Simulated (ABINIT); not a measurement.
# Which phonons couple to the electrons of Mo

Mo (space group Im3̄m, No. 229); a = 3.113 Å. Computed with LDA in ABINIT: phonons by linear response on 4 × 4 × 4 wavevectors, at the computed lattice constants.

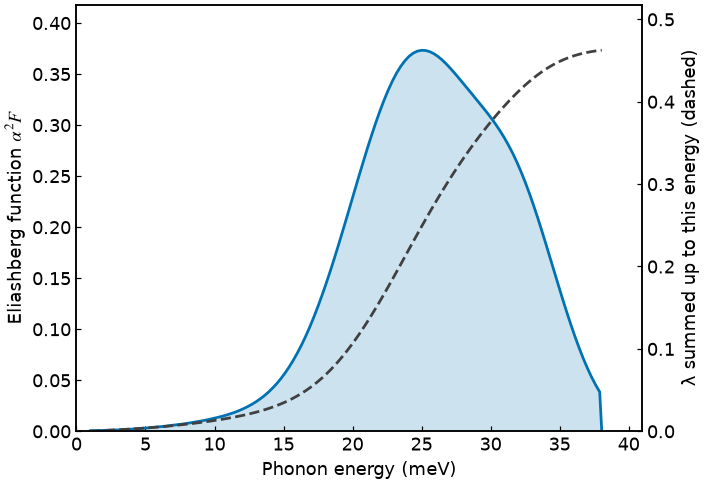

α²F counts the phonons at each energy, weighted by how strongly they scatter electrons at the Fermi level; λ is twice the integral of α²F(ω)/ω. The dashed line ends at λ = 0.45. Half of it comes from phonons under 24.4 meV. The logarithmic mean of the phonon energies, weighted by the coupling, is 23.1 meV. With μ* = 0.1 for the Coulomb repulsion the Allen–Dynes formula turns these numbers into a superconducting transition near 2 K, an estimate that depends strongly on λ and μ*. The measured transition lies at 0.92 K.

Measured cost of this study's runs, whether or not they are used above (ABINIT, LDA, Mo, 1 atom, cutoff 36 Ha), all on 8 MPI ranks of Intel Xeon 6975P-C (Granite Rapids), shared host:

| run | k-mesh | q-mesh | wall time |
| --- | --- | --- | --- |
| single point | 12×12×12 | – | 4.8 s |
| phonons by linear response | 12×12×12 | 4×4×4 | 8.6 min |
| electron-phonon coupling | 24×24×24 | 4×4×4 | 41 s |

Each time is that of one step. Some steps read the files of earlier runs, which need not all be listed here.
